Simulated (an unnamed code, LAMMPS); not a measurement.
**What do other settings change for liquid (Rb,Cs)F at 1000 K (104 atoms)?**

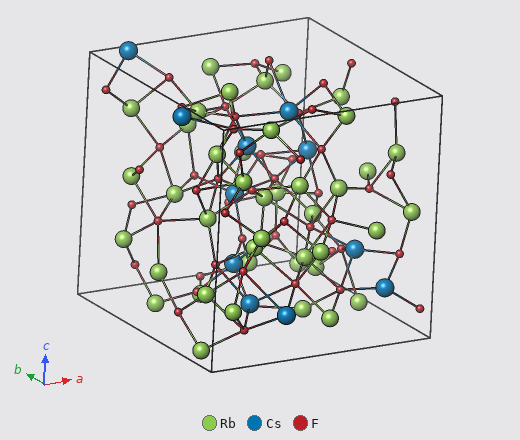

The cell (rubidium green, caesium blue, fluorine red). Some periodic images of atoms are drawn too.

Density of this cell: 3.04 g/cm³. The cell holds 104 atoms: 41 Rb, 11 Cs and 52 F. Its edges and angles: a = 14.809 Å, b = 14.809 Å, c = 14.809 Å, α = 90.0°, β = 90.0°, γ = 90.0°. 104 atoms (41 Rb, 11 Cs, 52 F) placed at random at 3.04 g/cm³, melted at 1800 K for 10 ps at fixed volume with the Lennard-Jones and Coulomb ion parameters for SPC/E (Joung and Cheatham, J. Phys. Chem. B 112, 9020 (2008)), full charges. Snapshot at the end of a hold of 20 ps at 1000 K and fixed volume.

Geometry: as built.

Reference run: Kohn-Sham DFT, PBE, PAW (set soft_2), plane waves (unnamed code), cutoff 420 eV, Γ point, fixed occupations.

```
r.m.s. force component                           : 0.3159 eV/Å
pressure                                         : -0.2134 GPa
gap (highest filled to lowest empty level) : 3.426 eV
SCF cycles                                       : 9
time                                             : 21 s on 8 threads of Intel Xeon Platinum 8488C (Sapphire Rapids), shared host
```

Variants, in no order:
A. k-mesh 2×2×2
B. functional LDA
C. cutoff 350 eV
D. cutoff 600 eV

Q: Order the variants from the smallest to the largest r.m.s. change of the forces.

A, D, C, B.

```tsv
variant	Δ force, r.m.s. (meV/Å)	share of r.m.s. force (%)
A. k-mesh 2×2×2	0.075	0.0237
D. cutoff 600 eV	0.2	0.0635
C. cutoff 350 eV	2.22	0.704
B. functional LDA	104	32.8
```

[Logs are printed without paths, hosts, clocks, repeated set-up lines and the standing remarks that a program may print on its own settings, such as how far it seeks lower states.]

[Hosts, paths, dates, database ids (printed as entryN), source tags and the programs' standing remarks are cut or masked in the printed files.]
